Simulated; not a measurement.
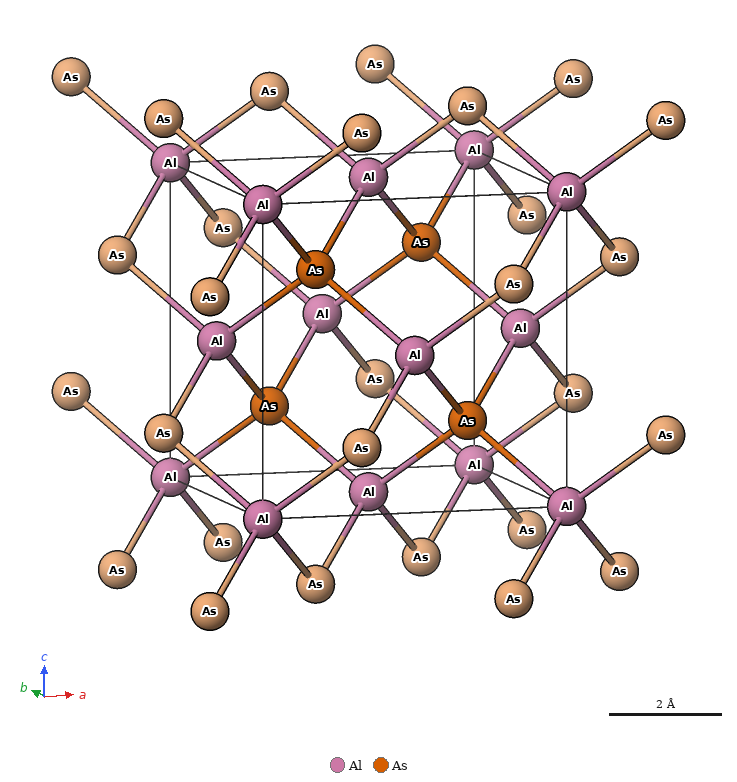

Fig. 1: The input geometry (ball-and-stick view of the cell 4 times as large as that of the calculation, set on its symmetry axes, seen slightly off an axis; neighbours outside the cell are drawn fainter).

## AlAs: single-point calculation

- system: AlAs (F-43m, 2 atoms in the cell)
- method: DFT PBE, scalar-relativistic, plane waves, PAW, no spin polarisation

The structure derives from a Materials Project entry.

Input
```yaml
crystal:
  lattice:
    - [0.0, 2.8379008, 2.8379008]
    - [2.8379008, 0.0, 2.8379008]
    - [2.8379008, 2.8379008, 0.0]
  atoms:
    - { symbol: Al, position: [0.0, 0.0, 0.0] }
    - { symbol: As, position: [0.25, 0.25, 0.25] }
basis:
  ecutwfc: 420
kpoints:
  mp_grid: { grid: [6, 6, 6] }
hamiltonian:
  xc: pbe
scf:
  occupations: { method: gaussian, width: 0.1 }
output:
  forces: true
  stress: true
  eigenvalues: true
```

Machine: 4 threads of Arm Neoverse V2, 24 GiB of memory available, shared host.

Run as:
```bash
dft run input.yaml --threads 4 --pin off --max-ram 8192MiB --backend cpu --events-out ev --progress --plain --runs-dir out
```

The program's output
```
Engine: dft, aarch64-unknown-linux-gnu
Pseudopotentials: kind: paw
Pseudopotential: Al, paw, valence charge 3, recommended cutoff 420 eV (normal), Al.paw
Pseudopotential: As, paw, valence charge 15, recommended cutoff 420 eV (normal), As.paw
Functional definition: PBE
  parameter kappa = 0.804
  parameter beta = 0.06672455060314922
  exchange = pbe_x(kappa = kappa, mu = beta*pi^2/3)
  correlation = pbe_c(beta = beta)
Crystal: 2 atoms, lattice volume = 45.711 Å³
Basis set: ecut = 420 eV, 893 PW (Γ), exchange–correlation on 54×54×54 points (8 copies of the dense FFT grid, shifted against one another)
Bands: 13, of which v1, the nominal top of the filled ones, is band 9 counted from 1 (8 counted from 0)
Symmetry: 24 space group operations
Space group: F-43m (ITA 216), of the structure as read, at distance tolerance 3.6e-5 Å
k-points: 16 of 216 (time reversal used)
Non-local potential: Al, projectors of the file, l = 0: 2, l = 1: 2, l = 2: 1
Non-local potential: As, projectors of the file, l = 0: 2, l = 1: 2, l = 2: 3, l = 3: 1
PAW form: soft (Blöchl's): semilocal exchange-correlation on the pseudo side does not see the compensation charge
PAW one-centre angular grid: Al, 110 points (default); XC on 64 Gauss nodes
PAW one-centre angular grid: As, 590 points (default); XC on 64 Gauss nodes
Initial density: superposition of atomic densities (neutral atoms: chi_scale 0, normalization atom), corrected by the library's trained network
Initial wavefunctions: pseudopotential atomic-orbital guess
Functional: x = pbe(κ = 0.804, μ = 0.2195149727645171), c = pbe(β = 0.06672455060314922)
SCF iter   1: F=—  HF=-5394.597034 eV  |F-HF|=—  |Δ(HF+E_count)|=         —  Δρ=1.45e-3  dr2=1.75e-3  ethr=1.77e-3  ⟨swp⟩=5.1  Hψ=1216  notcnv=0
preconditioner: auto → none  [insulator: Δε(μ)=1.433 eV  Ē_g=9.863 eV  σ=0.100 eV  W_gap=1.00  n_scr=14 (ndim 8)  ℏωp=15.5 eV  f_vac=0.006  D(μ)=0.00/eV (n_scr^D=0)  ε∞_Penn≈3.5]
SCF iter   2: F=—  HF=-5394.596346 eV  |F-HF|=—  |Δ(HF+E_count)|=   6.88e-4  Δρ=4.45e-4  dr2=8.56e-5  ethr=9.70e-6  ⟨swp⟩=1.9  Hψ=382  notcnv=0
SCF iter   3: F=—  HF=-5394.596340 eV  |F-HF|=—  |Δ(HF+E_count)|=   6.32e-6  Δρ=1.77e-4  dr2=9.40e-6  ethr=4.75e-7  ⟨swp⟩=2.1  Hψ=266  notcnv=0
SCF iter   4: F=—  HF=-5394.596350 eV  |F-HF|=—  |Δ(HF+E_count)|=   1.02e-5  Δρ=2.33e-5  dr2=2.26e-7  ethr=5.22e-8  ⟨swp⟩=3.0  Hψ=352  notcnv=0
iter 5 did not close the SCF: its close was put off for the readings that it lacked (scf_convergence_deferred on its scf_iter line)
SCF iter   5: F=-5394.596350 eV  HF=-5394.596350 eV  |F-HF|=2.54e-8  |Δ(HF+E_count)|=   1.23e-7  Δρ=1.02e-5  dr2=2.64e-8  ethr=1.25e-9  ⟨swp⟩=2.0  Hψ=352  notcnv=0
SCF iter   6: F=-5394.596350 eV  HF=-5394.596350 eV  |F-HF|=6.06e-10  |Δ(HF+E_count)|=   3.23e-8  Δρ=1.23e-6  dr2=4.86e-10  ethr=1.47e-10  ⟨swp⟩=2.0  Hψ=658  notcnv=0
SCF 1 converged in 6 iterations: F = -5394.596350 eV  dr2 = 4.86e-10
  greatest PAW one-centre occupation: 0.999 electrons in one spin orbital (limit 2), on the As atom at site 1 (counted from 0), in its partial waves of l = 2
SCF converged after 6 iterations
Free energy (F): -5394.596350 eV
Harris-Foulkes:  -5394.596350 eV  (|F-HF|=6.06e-10)
Internal energy: -5394.596350 eV  (E = F + TS)
E sigma→0 (E₀):  -5394.596350 eV
Fermi energy:    7.013163 eV
--- Per-component energies (eV) ---
  E_band       = -267.563025
  E_kinetic    = 126.630592
  E_local      = -2119.909374  (includes V_loc(G=0)·N_el)
  E_nonlocal   = -659.967189
  E_hartree    = 1133.232539
  E_xc         = -119.013353
  E_vxc        = -108.329677  (∫ρ·V_xc dr)
  E_paw        = -2303.082726  (= ΣΔE_a)
  E_vpaw       = 227.548099  (= ΣTr[D̂ρ^β])
  E_aug_tail   = 0.000006  (compensation charges beyond the density's cutoff)
  E_ewald      = -1452.486846
  E_smearing   = -0.000000  (= −TS)
  E_closure    = -0.000000  (closes the sum)
  Σ components = -5394.596350   (vs F -5394.596350, Δ=0.00e0)
--- Forces (eV/Å), atoms counted from 1 ---
  atom   1  Al     0.00000000    -0.00000000     0.00000000
  atom   2  As    -0.00000000     0.00000000     0.00000000
  max |Σ_I F_I| component: 1.75e-16 eV/Å
--- Stress (GPa, compression-positive) ---
        1.991212      -0.000000      -0.000000
        0.000000       1.991212       0.000000
       -0.000000       0.000000       1.991212
  P = ⅓ Tr σ = 1.9912 GPa (19.912 kbar)
--- Band table (eV; the first three rows and the last of 16) ---
  k-point 0: bands = ["-28.0765", "-28.0765", "-28.0765", "-28.0662", "-28.0662", "-5.5337", "6.2856", "6.2856", "6.2856", "8.2759", "10.5716", "10.5716", "10.5716"]
  k-point 1: bands = ["-28.0765", "-28.0763", "-28.0763", "-28.0662", "-28.0662", "-5.2687", "4.1975", "6.0258", "6.0258", "9.0724", "11.0039", "11.0039", "11.4492"]
  k-point 2: bands = ["-28.0763", "-28.0759", "-28.0759", "-28.0661", "-28.0661", "-4.5993", "1.8248", "5.6294", "5.6294", "8.6281", "11.1460", "11.1460", "13.7501"]
  k-point 15: bands = ["-28.0767", "-28.0753", "-28.0747", "-28.0665", "-28.0656", "-3.5712", "1.1256", "3.3841", "3.6296", "9.4608", "10.3918", "13.3804", "14.0858"]
```

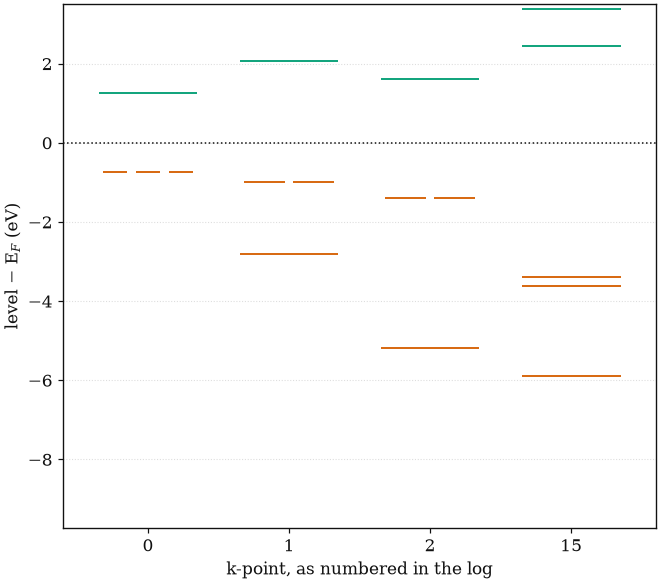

Fig. 2: Kohn–Sham levels near the Fermi level (dotted) at the few k-points that the log prints; levels within 0.02 eV of each other stand side by side. Among these points the highest filled and lowest empty levels are 1.99 eV apart; the gap on the full mesh, 1.46 eV, has an edge at a point that isn't printed.

Results in brief

| quantity | value |
| --- | --- |
| outcome | converged |
| space group (tolerance 0.01 Å) | F-43m (216) |
| electrons treated | 18 |
| free energy | −5394.5964 eV |
| Fermi energy | 7.013 eV |
| gap on the k-point mesh | 1.46 eV |
| pressure | 1.99 GPa |
| largest force (length of the vector) | under 0.001 eV/Å |
| peak memory | 0.29 GiB |
